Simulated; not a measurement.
# Relaxation around C on the P site in AlP

C on the P site in AlP, a crystal with space group F4̄3m: charge state +1, in a supercell of 54 atoms. The atoms were relaxed with r²SCAN.

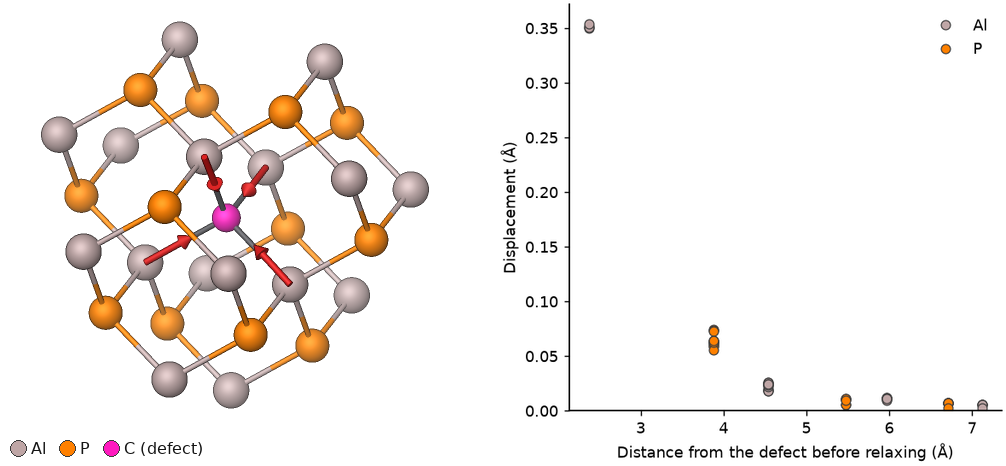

Left: the surroundings of the defect before relaxing, with arrows 4 times as long as the displacements. Right: how far each other atom moves.

The nearest neighbours of the C atom are four Al. Their distance from it shrinks from 2.37 to 2.02 Å on average. The largest displacement of another atom is 0.35 Å; beyond 5.8 Å, half the shortest distance between a defect and its periodic image, no atom moves by more than 0.02 Å.

The run (relaxation of atoms, r2SCAN, Al27P26C, 54 atoms, charge +1, k-mesh 2×2×2, cutoff 500 eV) took 5.3 min on 4 threads of Arm Neoverse V1, shared host.
